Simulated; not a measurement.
## Geometry relaxation of Ti$_{16}$SiH$_{4}$ (part 1 of 6)

Ti$_{16}$SiH$_{4}$ (slab, 21 atoms in the cell), computed with DFT PBE+D3(BJ), scalar-relativistic, plane waves, PAW, no spin polarisation.

The structure derives from an entry of the Crystallography Open Database. The input holds or restrains some coordinates. Forces given for the steps count only the free coordinates. It belongs to a series of runs on one base structure; here: 1 SiH4 a cell, tilted, over a hollow Ti-Ti-Ti site.

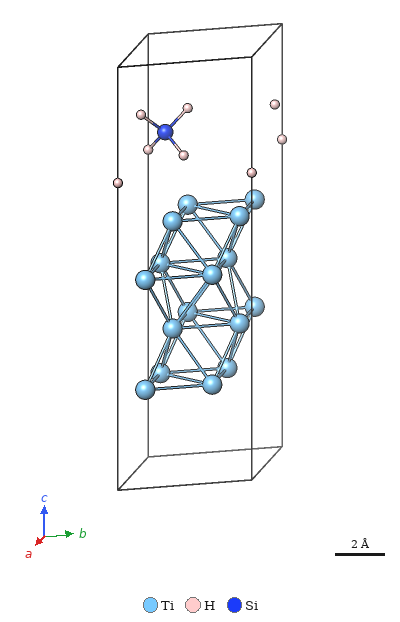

**Figure 1.** The starting structure (ball-and-stick view of the cell of the calculation, with the vacuum cut short, seen slightly off an axis; bonded neighbours outside the cell are drawn too). An atom can appear more than once, as a periodic image.

Results in brief

| quantity | value |
| --- | --- |
| outcome | converged under the restraints of the input |
| electrons treated | 200 |
| free energy | −40697.9846 eV |
| work function, top face | 4.36 eV |
| work function, bottom face | 4.54 eV |
| Fermi energy | 2.404 eV |
| gap on the k-point mesh | none (metallic) |
| final volume | 771.20 Å³ |
| work function (upper face) | 4.36 eV |
| largest force (length of the vector) at the end, held atoms and coordinates included | 0.570 eV/Å |
| hardware | 4 threads of Arm Neoverse V1, 24 GiB of memory available, shared host |
| wall time | 23 min (CPU time 1.5 h) |
| peak memory | 2.4 GiB |

Warnings of the run: the exchange-correlation potential is rough where the density is thin.

The input
```yaml
crystal:
  lattice:
    - [5.7729299511, 0.0, 0.0]
    - [-2.8864649755, 4.9995039919, 0.0]
    - [0.0, 0.0, 26.7204234734]
  atoms:
    - { symbol: Ti, position: [0.3333333333, 0.1666666667, 0.2993964526] }
    - { symbol: Ti, position: [0.3333333333, 0.6666666667, 0.2993964526] }
    - { symbol: Ti, position: [0.8333333333, 0.1666666667, 0.2993964526] }
    - { symbol: Ti, position: [0.8333333333, 0.6666666667, 0.2993964526] }
    - { symbol: Ti, position: [0.1666666667, 0.3333333333, 0.3849879538] }
    - { symbol: Ti, position: [0.1666666667, 0.8333333333, 0.3849879538] }
    - { symbol: Ti, position: [0.6666666667, 0.3333333333, 0.3849879538] }
    - { symbol: Ti, position: [0.6666666667, 0.8333333333, 0.3849879538] }
    - { symbol: Ti, position: [0.3333333333, 0.1666666667, 0.4737729249] }
    - { symbol: Ti, position: [0.3333333333, 0.6666666667, 0.4737729249] }
    - { symbol: Ti, position: [0.8333333333, 0.1666666667, 0.4737729249] }
    - { symbol: Ti, position: [0.8333333333, 0.6666666667, 0.4737729249] }
    - { symbol: Ti, position: [0.1666666667, 0.3333333333, 0.5551660837] }
    - { symbol: Ti, position: [0.1666666667, 0.8333333333, 0.5551660837] }
    - { symbol: Ti, position: [0.6666666667, 0.3333333333, 0.5551660837] }
    - { symbol: Ti, position: [0.6666666667, 0.8333333333, 0.5551660837] }
    - { symbol: H, position: [0.4544670528, 0.3678271527, 0.6480238935] }
    - { symbol: Si, position: [0.2093865824, 0.1748060082, 0.6751043026] }
    - { symbol: H, position: [0.0, 0.0, 0.6389970905] }
    - { symbol: H, position: [0.2685661271, 0.0066788043, 0.7085805685] }
    - { symbol: H, position: [0.1081158586, 0.3196615078, 0.7055192398] }
basis:
  ecutwfc: 420
kpoints:
  mp_grid: { grid: [4, 4, 1] }
hamiltonian:
  xc: pbe
  dispersion: d3bj
scf:
  occupations: { method: gaussian, width: 0.1 }
output:
  forces: true
  eigenvalues: true
  write_density: true
  write_potential: true
  elf: true
  volumetric_format: npy
relax:
  adjacent_minimum: "off"
  f_tol: 0.04
  max_steps: 100
  constraints: [{ sites: [0, 1, 2, 3, 4, 5, 6, 7] }]
efield:
  axis: 3
  dipole_correction: true
  ramp_width: 0.04
```

Run as:
```bash
dft run input.yaml --threads 4 --pin off --max-ram 10240MiB --backend cpu --events-out ev --progress --plain --runs-dir out
```

Output
```
Engine: dft, aarch64-unknown-linux-gnu
Pseudopotentials: kind: paw
Pseudopotential: Ti, paw, valence charge 12, recommended cutoff 420 eV (normal), Ti.paw
Pseudopotential: H, paw, valence charge 1, recommended cutoff 420 eV (normal), H.paw
Pseudopotential: Si, paw, valence charge 4, recommended cutoff 420 eV (normal), Si.paw
Functional definition: PBE
  parameter kappa = 0.804
  parameter beta = 0.06672455060314922
  exchange = pbe_x(kappa = kappa, mu = beta*pi^2/3)
  correlation = pbe_c(beta = beta)
Crystal: 21 atoms, lattice volume = 771.199 Å³
Basis set: ecut = 420 eV, 15125 PW (Γ), exchange–correlation on 80×80×360 points (8 copies of the dense FFT grid, shifted against one another)
Bands: 121, of which v1, the nominal top of the filled ones, is band 100 counted from 1 (99 counted from 0)
Symmetry: 1 space group operations
Space group: P1 (ITA 1), of the structure as read, at distance tolerance 9.2e-5 Å
k-points: 10 of 16 (time reversal used)
Non-local potential: Ti, projectors of the file, l = 0: 3, l = 1: 2, l = 2: 3, l = 3: 1
Non-local potential: H, projectors of the file, l = 0: 2, l = 1: 1
Non-local potential: Si, projectors of the file, l = 0: 2, l = 1: 2, l = 2: 2
PAW form: soft (Blöchl's): semilocal exchange-correlation on the pseudo side does not see the compensation charge
PAW one-centre angular grid: Ti, 590 points (default); XC on 64 Gauss nodes
PAW one-centre angular grid: H, 110 points (default); XC on 64 Gauss nodes
PAW one-centre angular grid: Si, 110 points (default); XC on 64 Gauss nodes
Initial density: superposition of atomic densities (neutral atoms: chi_scale 0, normalization atom), corrected by the library's trained network
Initial wavefunctions: pseudopotential atomic-orbital guess
Functional: x = pbe(κ = 0.804, μ = 0.2195149727645171), c = pbe(β = 0.06672455060314922)
SCF iter   1: F=—  HF=-40694.500098 eV  |F-HF|=—  |Δ(HF+E_count)|=         —  Δρ=8.97e-3  dr2=8.32e0  ethr=1.77e-3  p=0.033 e·Å  D=7.65e-3 V/Å  ΔV_dip=-0.20 eV  dr2_dipole=2.84e0  V_vac-E_F(+/−)=3.95/4.16 eV  ⟨swp⟩=8.8  Hψ=5744  notcnv=0
efield: sawtooth ramp at fractional position 0.9840 (placed from the atoms, in the widest stretch of the axis that holds none; the zero of the levels goes with the place), width 0.0400; the density the first Hamiltonian is built on has a dipole p = 0.033 e·Å; the dipole correction subtracts the counter field D = 7.65e-3 V/Å, which shifts the + side's vacuum level by -0.20 eV against the − side's; the planar-averaged density in the ramp window peaks in size at 1.0e-4 e/Å³
preconditioner: auto → LDOS  [metal: Δε(μ)=0.010 eV  Ē_g=2.739 eV  σ=0.100 eV  W_gap=0.05  n_scr=114 (ndim 8)  ℏωp=11.3 eV  f_vac=0.527  D(μ)=25.89/eV (n_scr^D=188)  β→1.0]
SCF iter   2: F=—  HF=-40694.396564 eV  |F-HF|=—  |Δ(HF+E_count)|=   1.04e-1  Δρ=5.01e-3  dr2=1.26e0  ethr=1.77e-3  p=0.131 e·Å  D=3.07e-2 V/Å  ΔV_dip=-0.82 eV  dr2_dipole=1.30e-1  V_vac-E_F(+/−)=3.70/4.52 eV  ⟨swp⟩=2.3  Hψ=1512  notcnv=0  defer=46
SCF iter   3: F=—  HF=-40694.373728 eV  |F-HF|=—  |Δ(HF+E_count)|=   2.28e-2  Δρ=8.89e-4  dr2=2.52e-2  ethr=6.28e-4  p=0.132 e·Å  D=3.11e-2 V/Å  ΔV_dip=-0.83 eV  dr2_dipole=1.07e-2  V_vac-E_F(+/−)=3.67/4.50 eV  ⟨swp⟩=2.1  Hψ=1273  notcnv=0  defer=49
SCF iter   4: F=—  HF=-40694.374242 eV  |F-HF|=—  |Δ(HF+E_count)|=   5.14e-4  Δρ=4.55e-4  dr2=7.41e-3  ethr=1.26e-5  p=0.150 e·Å  D=3.52e-2 V/Å  ΔV_dip=-0.94 eV  dr2_dipole=8.71e-4  V_vac-E_F(+/−)=3.59/4.53 eV  ⟨swp⟩=2.9  Hψ=1637  notcnv=0  defer=42
SCF iter   5: F=—  HF=-40694.374581 eV  |F-HF|=—  |Δ(HF+E_count)|=   3.39e-4  Δρ=3.05e-4  dr2=3.11e-3  ethr=3.70e-6  p=0.155 e·Å  D=3.64e-2 V/Å  ΔV_dip=-0.97 eV  dr2_dipole=2.15e-4  V_vac-E_F(+/−)=3.57/4.54 eV  ⟨swp⟩=2.0  Hψ=1304  notcnv=0  defer=42
SCF iter   6: F=—  HF=-40694.374575 eV  |F-HF|=—  |Δ(HF+E_count)|=   6.23e-6  Δρ=7.37e-5  dr2=1.75e-4  ethr=1.55e-6  p=0.158 e·Å  D=3.71e-2 V/Å  ΔV_dip=-0.99 eV  dr2_dipole=1.19e-5  V_vac-E_F(+/−)=3.56/4.55 eV  ⟨swp⟩=2.0  Hψ=1311  notcnv=0  defer=42
SCF iter   7: F=-40694.374596 eV  HF=-40694.374595 eV  |F-HF|=1.75e-6  |Δ(HF+E_count)|=   1.99e-5  Δρ=2.01e-5  dr2=3.76e-6  ethr=2.00e-8  p=0.159 e·Å  D=3.73e-2 V/Å  ΔV_dip=-1.00 eV  dr2_dipole=7.91e-7  V_vac-E_F(+/−)=3.55/4.55 eV  ⟨swp⟩=29.0  Hψ=13285  notcnv=0
SCF 1 converged in 7 iterations: F = -40694.374596 eV  dr2 = 3.76e-6
  greatest PAW one-centre occupation: 0.999 electrons in one spin orbital (limit 2), on the Ti atom at site 8 (counted from 0), in its partial waves of l = 0
relax step   1: F+E_penalty+E_count = -40694.37459635 eV  Δ(F+E_penalty+E_count) = +0.000e0 eV  max|allowed force component| = 6.245e-1 eV/Å  Δτ_max = 0.0000 Å  (7 SCF iters, dr2 threshold 4.00e-5 eV, accepted)
Initial density: handed on by an earlier stage of this run
Initial wavefunctions: those handed on with the density
iter 1 solved again at ethr=1.00e-3 eV; its pass at ethr=3.10e-3 eV (dr2=2.00e0 eV) is discarded
SCF iter   1: F=—  HF=-40694.579152 eV  |F-HF|=—  |Δ(HF+E_count)|=         —  Δρ=8.64e-3  dr2=2.06e0  ethr=1.00e-3  p=0.159 e·Å  D=3.73e-2 V/Å  ΔV_dip=-1.00 eV  dr2_dipole=3.31e-1  V_vac-E_F(+/−)=3.56/4.55 eV  ⟨swp⟩=1.1  Hψ=3690  notcnv=0  defer=40
efield: sawtooth ramp at fractional position 0.9840 (handed on by an earlier solve), width 0.0400; the density the first Hamiltonian is built on has a dipole p = 0.159 e·Å; the dipole correction subtracts the counter field D = 3.73e-2 V/Å, which shifts the + side's vacuum level by -1.00 eV against the − side's; the planar-averaged density in the ramp window peaks in size at 5.0e-6 e/Å³
preconditioner: auto → LDOS  [metal: Δε(μ)=0.009 eV  Ē_g=2.765 eV  σ=0.100 eV  W_gap=0.05  n_scr=114 (ndim 8)  ℏωp=11.3 eV  f_vac=0.527  D(μ)=28.51/eV (n_scr^D=230)  β→1.0]
SCF iter   2: F=—  HF=-40694.490517 eV  |F-HF|=—  |Δ(HF+E_count)|=   8.86e-2  Δρ=2.75e-3  dr2=2.45e-1  ethr=1.00e-3  p=0.176 e·Å  D=4.13e-2 V/Å  ΔV_dip=-1.10 eV  dr2_dipole=1.94e-2  V_vac-E_F(+/−)=3.44/4.54 eV  ⟨swp⟩=2.0  Hψ=1692  notcnv=0  defer=40
SCF iter   3: F=—  HF=-40694.478615 eV  |F-HF|=—  |Δ(HF+E_count)|=   1.19e-2  Δρ=1.21e-3  dr2=3.66e-2  ethr=1.23e-4  p=0.174 e·Å  D=4.09e-2 V/Å  ΔV_dip=-1.09 eV  dr2_dipole=8.59e-5  V_vac-E_F(+/−)=3.45/4.55 eV  ⟨swp⟩=2.1  Hψ=1718  notcnv=0  defer=40
SCF iter   4: F=—  HF=-40694.474151 eV  |F-HF|=—  |Δ(HF+E_count)|=   4.46e-3  Δρ=3.10e-4  dr2=4.76e-3  ethr=1.83e-5  p=0.176 e·Å  D=4.14e-2 V/Å  ΔV_dip=-1.11 eV  dr2_dipole=3.44e-4  V_vac-E_F(+/−)=3.44/4.55 eV  ⟨swp⟩=2.4  Hψ=1714  notcnv=0  defer=37
SCF iter   5: F=—  HF=-40694.474066 eV  |F-HF|=—  |Δ(HF+E_count)|=   8.50e-5  Δρ=1.44e-4  dr2=1.01e-3  ethr=2.38e-6  p=0.179 e·Å  D=4.21e-2 V/Å  ΔV_dip=-1.12 eV  dr2_dipole=6.14e-5  V_vac-E_F(+/−)=3.42/4.55 eV  ⟨swp⟩=2.0  Hψ=1588  notcnv=0  defer=37
SCF iter   6: F=—  HF=-40694.474036 eV  |F-HF|=—  |Δ(HF+E_count)|=   2.93e-5  Δρ=1.12e-4  dr2=3.45e-4  ethr=5.06e-7  p=0.182 e·Å  D=4.26e-2 V/Å  ΔV_dip=-1.14 eV  dr2_dipole=2.37e-5  V_vac-E_F(+/−)=3.41/4.55 eV  ⟨swp⟩=2.4  Hψ=1671  notcnv=0  defer=34
SCF iter   7: F=-40694.474012 eV  HF=-40694.474020 eV  |F-HF|=8.30e-6  |Δ(HF+E_count)|=   1.60e-5  Δρ=2.52e-5  dr2=1.32e-5  ethr=1.22e-8  p=0.182 e·Å  D=4.28e-2 V/Å  ΔV_dip=-1.14 eV  dr2_dipole=1.68e-7  V_vac-E_F(+/−)=3.40/4.55 eV  ⟨swp⟩=28.2  Hψ=13557  notcnv=0
SCF 2 converged in 7 iterations: F = -40694.474012 eV  dr2 = 1.32e-5
  greatest PAW one-centre occupation: 0.999 electrons in one spin orbital (limit 2), on the Ti atom at site 7 (counted from 0), in its partial waves of l = 0
relax step   2: F+E_penalty+E_count = -40694.47401192 eV  Δ(F+E_penalty+E_count) = -9.942e-2 eV  max|allowed force component| = 4.566e-1 eV/Å  Δτ_max = 0.1934 Å  (7 SCF iters, dr2 threshold 2.44e-5 eV, accepted)
[... from here on the SCF iterations and repeated set-up lines of each step are left out, up to the last step ...]
SCF 3 converged in 7 iterations: F = -40694.564584 eV  dr2 = 6.54e-6
relax step   3: F+E_penalty+E_count = -40694.56458445 eV  Δ(F+E_penalty+E_count) = -9.057e-2 eV  max|allowed force component| = 2.996e-1 eV/Å  Δτ_max = 0.1930 Å  (7 SCF iters, dr2 threshold 1.30e-5 eV, accepted)
SCF 4 converged in 7 iterations: F = -40694.628840 eV  dr2 = 3.13e-6
relax step   4: F+E_penalty+E_count = -40694.62883988 eV  Δ(F+E_penalty+E_count) = -6.426e-2 eV  max|allowed force component| = 3.274e-1 eV/Å  Δτ_max = 0.1257 Å  (7 SCF iters, dr2 threshold 3.87e-5 eV, accepted)
SCF 5 converged in 7 iterations: F = -40694.760272 eV  dr2 = 6.50e-6
relax step   5: F+E_penalty+E_count = -40694.76027171 eV  Δ(F+E_penalty+E_count) = -1.314e-1 eV  max|allowed force component| = 5.124e-1 eV/Å  Δτ_max = 0.2000 Å  (7 SCF iters, dr2 threshold 4.62e-5 eV, accepted)
SCF 6 converged in 6 iterations: F = -40694.963828 eV  dr2 = 2.25e-5
relax step   6: F+E_penalty+E_count = -40694.96382827 eV  Δ(F+E_penalty+E_count) = -2.036e-1 eV  max|allowed force component| = 7.403e-1 eV/Å  Δτ_max = 0.1909 Å  (6 SCF iters, dr2 threshold 1.00e-4 eV, accepted)
SCF 7 converged in 6 iterations: F = -40695.311440 eV  dr2 = 3.66e-5
relax step   7: F+E_penalty+E_count = -40695.31144000 eV  Δ(F+E_penalty+E_count) = -3.476e-1 eV  max|allowed force component| = 9.092e-1 eV/Å  Δτ_max = 0.1943 Å  (6 SCF iters, dr2 threshold 1.00e-4 eV, accepted)
SCF 8 converged in 6 iterations: F = -40695.783022 eV  dr2 = 8.88e-5
relax step   8: F+E_penalty+E_count = -40695.78302214 eV  Δ(F+E_penalty+E_count) = -4.716e-1 eV  max|allowed force component| = 7.910e-1 eV/Å  Δτ_max = 0.1944 Å  (6 SCF iters, dr2 threshold 1.00e-4 eV, accepted)
SCF 9 converged in 6 iterations: F = -40696.199919 eV  dr2 = 8.09e-5
relax step   9: F+E_penalty+E_count = -40696.19991855 eV  Δ(F+E_penalty+E_count) = -4.169e-1 eV  max|allowed force component| = 4.564e-1 eV/Å  Δτ_max = 0.1970 Å  (6 SCF iters, dr2 threshold 1.00e-4 eV, accepted)
SCF 10 converged in 6 iterations: F = -40696.455340 eV  dr2 = 1.41e-5
relax step  10: F+E_penalty+E_count = -40696.45533973 eV  Δ(F+E_penalty+E_count) = -2.554e-1 eV  max|allowed force component| = 3.260e-1 eV/Å  Δτ_max = 0.1952 Å  (6 SCF iters, dr2 threshold 6.93e-5 eV, accepted)
SCF 11 converged in 6 iterations: F = -40696.603975 eV  dr2 = 9.21e-6
relax step  11: F+E_penalty+E_count = -40696.60397528 eV  Δ(F+E_penalty+E_count) = -1.486e-1 eV  max|allowed force component| = 3.579e-1 eV/Å  Δτ_max = 0.1945 Å  (6 SCF iters, dr2 threshold 3.54e-5 eV, accepted)
SCF 12 converged in 6 iterations: F = -40696.712336 eV  dr2 = 2.56e-5
relax step  12: F+E_penalty+E_count = -40696.71233596 eV  Δ(F+E_penalty+E_count) = -1.084e-1 eV  max|allowed force component| = 7.303e-1 eV/Å  Δτ_max = 0.1953 Å  (6 SCF iters, dr2 threshold 6.54e-5 eV, accepted)
SCF 13 converged in 6 iterations: F = -40696.845510 eV  dr2 = 9.31e-6
relax step  13: F+E_penalty+E_count = -40696.84551010 eV  Δ(F+E_penalty+E_count) = -1.332e-1 eV  max|allowed force component| = 3.292e-1 eV/Å  Δτ_max = 0.1920 Å  (6 SCF iters, dr2 threshold 1.00e-4 eV, accepted)
SCF 14 converged in 5 iterations: F = -40696.978716 eV  dr2 = 1.23e-5
relax step  14: F+E_penalty+E_count = -40696.97871639 eV  Δ(F+E_penalty+E_count) = -1.332e-1 eV  max|allowed force component| = 3.420e-1 eV/Å  Δτ_max = 0.1986 Å  (5 SCF iters, dr2 threshold 2.20e-5 eV, accepted)
SCF 15 converged in 6 iterations: F = -40697.060913 eV  dr2 = 1.05e-5
relax step  15: F+E_penalty+E_count = -40697.06091281 eV  Δ(F+E_penalty+E_count) = -8.220e-2 eV  max|allowed force component| = 5.774e-1 eV/Å  Δτ_max = 0.1952 Å  (6 SCF iters, dr2 threshold 2.38e-5 eV, accepted)
SCF 16 converged in 6 iterations: F = -40697.120949 eV  dr2 = 1.90e-5
relax step  16: F+E_penalty+E_count = -40697.12094920 eV  Δ(F+E_penalty+E_count) = -6.004e-2 eV  max|allowed force component| = 2.155e-1 eV/Å  Δτ_max = 0.1949 Å  (6 SCF iters, dr2 threshold 1.00e-4 eV, accepted)
SCF 17 converged in 7 iterations: F = -40697.180372 eV  dr2 = 6.62e-7
relax step  17: F+E_penalty+E_count = -40697.18037214 eV  Δ(F+E_penalty+E_count) = -5.942e-2 eV  max|allowed force component| = 1.553e-1 eV/Å  Δτ_max = 0.2000 Å  (7 SCF iters, dr2 threshold 6.47e-6 eV, accepted)
SCF 18 converged in 7 iterations: F = -40697.232438 eV  dr2 = 7.31e-7
relax step  18: F+E_penalty+E_count = -40697.23243796 eV  Δ(F+E_penalty+E_count) = -5.207e-2 eV  max|allowed force component| = 1.542e-1 eV/Å  Δτ_max = 0.1949 Å  (7 SCF iters, dr2 threshold 3.36e-6 eV, accepted)
SCF 19 converged in 6 iterations: F = -40697.291194 eV  dr2 = 6.39e-6
relax step  19: F+E_penalty+E_count = -40697.29119424 eV  Δ(F+E_penalty+E_count) = -5.876e-2 eV  max|allowed force component| = 1.200e-1 eV/Å  Δτ_max = 0.1951 Å  (6 SCF iters, dr2 threshold 1.23e-5 eV, accepted)
SCF 20 converged in 6 iterations: F = -40697.350050 eV  dr2 = 7.17e-7
relax step  20: F+E_penalty+E_count = -40697.35004995 eV  Δ(F+E_penalty+E_count) = -5.886e-2 eV  max|allowed force component| = 1.336e-1 eV/Å  Δτ_max = 0.1950 Å  (6 SCF iters, dr2 threshold 8.74e-6 eV, accepted)
SCF 21 converged in 6 iterations: F = -40697.411030 eV  dr2 = 1.67e-6
relax step  21: F+E_penalty+E_count = -40697.41102968 eV  Δ(F+E_penalty+E_count) = -6.098e-2 eV  max|allowed force component| = 1.512e-1 eV/Å  Δτ_max = 0.1913 Å  (6 SCF iters, dr2 threshold 1.08e-5 eV, accepted)
SCF 22 converged in 5 iterations: F = -40697.469995 eV  dr2 = 1.39e-5
relax step  22: F+E_penalty+E_count = -40697.46999524 eV  Δ(F+E_penalty+E_count) = -5.897e-2 eV  max|allowed force component| = 3.004e-1 eV/Å  Δτ_max = 0.1949 Å  (5 SCF iters, dr2 threshold 2.29e-5 eV, accepted)
SCF 23 converged in 5 iterations: F = -40697.543534 eV  dr2 = 2.84e-5
relax step  23: F+E_penalty+E_count = -40697.54353399 eV  Δ(F+E_penalty+E_count) = -7.354e-2 eV  max|allowed force component| = 5.517e-1 eV/Å  Δτ_max = 0.1953 Å  (5 SCF iters, dr2 threshold 9.03e-5 eV, accepted)
SCF 24 converged in 5 iterations: F = -40697.644248 eV  dr2 = 9.79e-6
relax step  24: F+E_penalty+E_count = -40697.64424838 eV  Δ(F+E_penalty+E_count) = -1.007e-1 eV  max|allowed force component| = 2.803e-1 eV/Å  Δτ_max = 0.1999 Å  (5 SCF iters, dr2 threshold 1.00e-4 eV, accepted)
SCF 25 converged in 5 iterations: F = -40697.700980 eV  dr2 = 6.35e-6
relax step  25: F+E_penalty+E_count = -40697.70098008 eV  Δ(F+E_penalty+E_count) = -5.673e-2 eV  max|allowed force component| = 2.220e-1 eV/Å  Δτ_max = 0.1951 Å  (5 SCF iters, dr2 threshold 2.03e-5 eV, accepted)
SCF 26 converged in 6 iterations: F = -40697.736111 eV  dr2 = 4.83e-6
relax step  26: F+E_penalty+E_count = -40697.73611090 eV  Δ(F+E_penalty+E_count) = -3.513e-2 eV  max|allowed force component| = 1.541e-1 eV/Å  Δτ_max = 0.2000 Å  (6 SCF iters, dr2 threshold 1.27e-5 eV, accepted)
SCF 27 converged in 5 iterations: F = -40697.754876 eV  dr2 = 5.16e-6
relax step  27: F+E_penalty+E_count = -40697.75487567 eV  Δ(F+E_penalty+E_count) = -1.876e-2 eV  max|allowed force component| = 1.316e-1 eV/Å  Δτ_max = 0.0431 Å  (5 SCF iters, dr2 threshold 1.14e-5 eV, accepted)
SCF 28 converged in 6 iterations: F = -40697.769144 eV  dr2 = 7.06e-6
relax step  28: F+E_penalty+E_count = -40697.76914390 eV  Δ(F+E_penalty+E_count) = -1.427e-2 eV  max|allowed force component| = 2.078e-1 eV/Å  Δτ_max = 0.1578 Å  (6 SCF iters, dr2 threshold 8.35e-6 eV, accepted)
SCF 29 converged in 5 iterations: F = -40697.781530 eV  dr2 = 1.81e-5
relax step  29: F+E_penalty+E_count = -40697.78153001 eV  Δ(F+E_penalty+E_count) = -1.239e-2 eV  max|allowed force component| = 8.912e-2 eV/Å  Δτ_max = 0.0984 Å  (5 SCF iters, dr2 threshold 3.15e-5 eV, accepted)
SCF 30 converged in 8 iterations: F = -40697.807596 eV  dr2 = 2.25e-8
relax step  30: F+E_penalty+E_count = -40697.80759564 eV  Δ(F+E_penalty+E_count) = -2.607e-2 eV  max|allowed force component| = 1.380e-1 eV/Å  Δτ_max = 0.2000 Å  (8 SCF iters, accepted)
SCF 31 converged in 7 iterations: F = -40697.845602 eV  dr2 = 4.39e-7
relax step  31: F+E_penalty+E_count = -40697.84560162 eV  Δ(F+E_penalty+E_count) = -3.801e-2 eV  max|allowed force component| = 2.491e-1 eV/Å  Δτ_max = 0.1952 Å  (7 SCF iters, dr2 threshold 3.50e-6 eV, accepted)
SCF 32 converged in 5 iterations: F = -40697.910484 eV  dr2 = 2.55e-5
relax step  32: F+E_penalty+E_count = -40697.91048444 eV  Δ(F+E_penalty+E_count) = -6.488e-2 eV  max|allowed force component| = 2.397e-1 eV/Å  Δτ_max = 0.1949 Å  (5 SCF iters, dr2 threshold 6.20e-5 eV, accepted)
SCF 33 converged in 6 iterations: F = -40697.953964 eV  dr2 = 4.55e-6
relax step  33: F+E_penalty+E_count = -40697.95396448 eV  Δ(F+E_penalty+E_count) = -4.348e-2 eV  max|allowed force component| = 2.398e-1 eV/Å  Δτ_max = 0.1996 Å  (6 SCF iters, dr2 threshold 5.32e-5 eV, accepted)
SCF 34 converged in 5 iterations: F = -40697.974924 eV  dr2 = 9.37e-6
```
